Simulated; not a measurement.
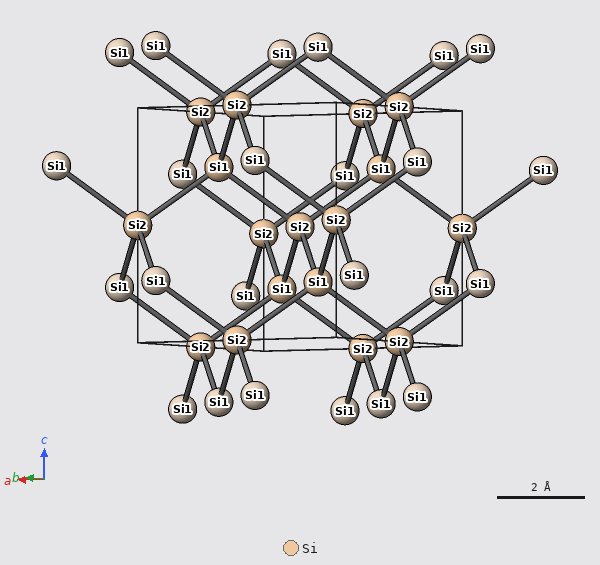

The input geometry (ball-and-stick view of the cell 4 times as large as that of the calculation, set on its symmetry axes, seen at an oblique angle; neighbours outside the cell are drawn fainter; atoms are numbered from 1 in the order of the input). Near neighbours in the crystal (not all of them lie inside the picture): Si has 4 Si at 2.36 Å.

## Si: single-point calculation

- system: Si (Fd-3m, 2 atoms in the cell)
- method: DFT r2SCAN, scalar-relativistic, plane waves, PAW, no spin polarisation

The structure derives from a Materials Project entry. Figures and captions count atoms from 1; the log counts them from 0 in places.

### Input
```yaml
crystal:
  lattice:
    - [0.0, 2.72185119, 2.72185119]
    - [2.72185119, 0.0, 2.72185119]
    - [2.72185119, 2.72185119, 0.0]
  atoms:
    - { symbol: Si, position: [0.75, 0.75, 0.75] }
    - { symbol: Si, position: [0.5, 0.5, 0.5] }
basis:
  ecutwfc: 500
kpoints:
  mp_grid: { grid: [6, 6, 6] }
hamiltonian:
  xc: r2scan
scf:
  occupations: { method: gaussian, width: 0.1 }
output:
  forces: true
  stress: true
  eigenvalues: true
```

Machine: 8 threads of Arm Neoverse V1, 24 GiB of memory available, shared host.

Launched with:
```bash
dft run input.yaml --threads 8 --pin off --max-ram 20480MiB --backend cpu --events-out ev --progress --plain --runs-dir out
```

### Log
```
Engine: dft, aarch64-unknown-linux-gnu
Pseudopotentials: kind: paw
Pseudopotential: Si, paw, valence charge 4, recommended cutoff 500 eV (meta_gga), Si.paw
Functional definition: r2SCAN
  parameter k0 = 0.174
  parameter k1 = 0.065
  parameter a1 = 4.9479
  exchange = r2scan_x(k0 = k0, k1 = k1, a1 = a1)
  correlation = r2scan_c
Crystal: 2 atoms, lattice volume = 40.330 Å³
Basis set: ecut = 500 eV, 965 PW (Γ), exchange–correlation on 120×120×120 points (64 copies of the dense FFT grid, shifted against one another)
Bands: 8, of which v1, the nominal top of the filled ones, is band 4 counted from 1 (3 counted from 0)
Symmetry: 48 space group operations
Space group: Fd-3m (ITA 227), of the structure as read, at distance tolerance 3.4e-5 Å
k-points: 16 of 216
Non-local potential: Si, projectors of the file, l = 0: 2, l = 1: 2, l = 2: 2
PAW form: soft (Blöchl's): semilocal exchange-correlation on the pseudo side does not see the compensation charge
PAW frozen core: Si, regenerated for the run's functional (the file was generated under x = pbe(κ = 0.804, μ = 0.2195149727645171), c = pbe(β = 0.06672455060314922))
PAW one-centre angular grid: Si, 302 points (default); XC on 160 Gauss nodes
Initial density: superposition of atomic densities (neutral atoms: chi_scale 0, normalization atom), corrected by the library's trained network
Initial wavefunctions: pseudopotential atomic-orbital guess
Functional: x = r2scan, c = r2scan; τ floored in thin density (d = 2e-4 eV/Å³)
SCF iter   1: F=—  HF=-1278.096079 eV  |F-HF|=—  |Δ(HF+E_count)|=         —  Δρ=3.26e-3  dr2=3.01e-3  dr2_τ=1.24e-2  ethr=1.77e-3  ⟨swp⟩=5.7  Hψ=1141  notcnv=0
preconditioner: auto → none  [insulator: Δε(μ)=0.886 eV  Ē_g=10.050 eV  σ=0.100 eV  W_gap=1.00  n_scr=8 (ndim 8)  ℏωp=16.5 eV  f_vac=0.000  D(μ)=0.00/eV (n_scr^D=0)  ε∞_Penn≈3.7]
SCF iter   2: F=—  HF=-1278.111752 eV  |F-HF|=—  |Δ(HF+E_count)|=   1.57e-2  Δρ=1.92e-3  dr2=9.76e-4  dr2_τ=5.04e-6  ethr=3.76e-5  ⟨swp⟩=2.0  Hψ=384  notcnv=0
SCF iter   3: F=—  HF=-1278.111729 eV  |F-HF|=—  |Δ(HF+E_count)|=   2.26e-5  Δρ=2.99e-4  dr2=2.33e-5  dr2_τ=6.63e-7  ethr=1.22e-5  ⟨swp⟩=1.2  Hψ=139  notcnv=0
SCF iter   4: F=—  HF=-1278.111741 eV  |F-HF|=—  |Δ(HF+E_count)|=   1.19e-5  Δρ=4.96e-5  dr2=3.97e-7  dr2_τ=5.42e-9  ethr=2.91e-7  ⟨swp⟩=2.1  Hψ=189  notcnv=0
iter 5 did not close the SCF: its close was put off for the readings that it lacked (scf_convergence_deferred on its scf_iter line)
SCF iter   5: F=-1278.111742 eV  HF=-1278.111742 eV  |F-HF|=3.24e-8  |Δ(HF+E_count)|=   6.75e-7  Δρ=1.42e-5  dr2=4.27e-8  dr2_τ=4.94e-10  ethr=4.96e-9  ⟨swp⟩=2.5  Hψ=191  notcnv=0
SCF iter   6: F=-1278.111742 eV  HF=-1278.111742 eV  |F-HF|=2.94e-10  |Δ(HF+E_count)|=   3.69e-8  Δρ=1.48e-6  dr2=4.49e-10  dr2_τ=2.03e-12  ethr=5.34e-10  ⟨swp⟩=2.2  Hψ=481  notcnv=0
SCF 1 converged in 6 iterations: F = -1278.111742 eV  dr2 = 4.49e-10
  greatest PAW one-centre occupation: 0.642 electrons in one spin orbital (limit 2), on the Si atom at site 1 (counted from 0), in its partial waves of l = 0
SCF converged after 6 iterations
Free energy (F): -1278.111742 eV
Harris-Foulkes:  -1278.111742 eV  (|F-HF|=2.94e-10)
Internal energy: -1278.111742 eV  (E = F + TS)
E sigma→0 (E₀):  -1278.111742 eV
Fermi energy:    6.536859 eV
--- Per-component energies (eV) ---
  E_band       = 6.502477
  E_kinetic    = 80.905982
  E_local      = -53.841185  (includes V_loc(G=0)·N_el)
  E_nonlocal   = 49.981743
  E_hartree    = 15.036007
  E_xc         = -103.022734
  E_vxc        = -99.500183  (∫ρ·V_xc dr)
  E_paw        = -1039.032737  (= ΣΔE_a)
  E_vpaw       = -5.006046  (= ΣTr[D̂ρ^β])
  E_aug_tail   = 0.000009  (compensation charges beyond the density's cutoff)
  E_vtau       = 3.890135  (kinetic-family band-sum trace: ∫τ·v_τ [+ j·A + Jᵃ·Aᵃ] dr)
  E_ewald      = -227.985960
  E_core_change = -0.152866  (= ΣΔE_core)
  E_smearing   = -0.000000  (= −TS)
  E_closure    = -0.000000  (closes the sum)
  Σ components = -1278.111742   (vs F -1278.111742, Δ=0.00e0)
--- Forces (eV/Å), atoms counted from 1 ---
  atom   1  Si     0.00000000    -0.00000000    -0.00000000
  atom   2  Si     0.00000000    -0.00000000    -0.00000000
  max |Σ_I F_I| component: 3.70e-17 eV/Å
--- Stress (GPa, compression-positive) ---
        0.095794      -0.000000      -0.000000
       -0.000000       0.095794      -0.000000
       -0.000000      -0.000000       0.095794
  P = ⅓ Tr σ = 0.0958 GPa (0.958 kbar)
--- Band table (eV; the first three rows and the last of 16) ---
  k-point 0: bands = ["-6.3997", "6.0856", "6.0856", "6.0856", "8.8234", "8.8234", "8.8234", "9.9774"]
  k-point 1: bands = ["-6.0217", "3.6351", "5.6106", "5.6106", "8.7218", "9.5071", "9.5071", "12.0551"]
  k-point 2: bands = ["-4.9597", "0.5511", "5.0274", "5.0274", "8.1541", "9.8279", "9.8279", "14.5230"]
  k-point 15: bands = ["-1.9330", "-1.9330", "2.2941", "2.2941", "9.0998", "9.0998", "13.3045", "13.3045"]
```

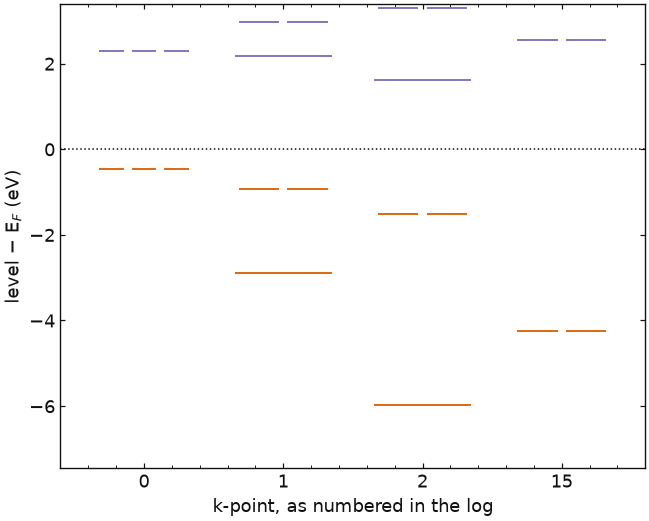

Kohn–Sham levels near the Fermi level (dotted) at the few k-points that the log prints; levels within 0.02 eV of each other stand side by side. Among these points the highest filled and lowest empty levels are 2.07 eV apart; the gap on the full mesh, 0.92 eV, has an edge at a point that isn't printed.

### Key numbers

- outcome: converged
- space group (tolerance 0.01 Å): Fd-3m (227)
- electrons treated: 8
- free energy: −1278.1117 eV
- Fermi energy: 6.537 eV
- gap on the k-point mesh: 0.92 eV
- pressure: 0.10 GPa
- largest force (length of the vector): under 0.001 eV/Å
- wall time: 1.1 s (CPU time 2.6 s)
- peak memory: 0.4 GiB
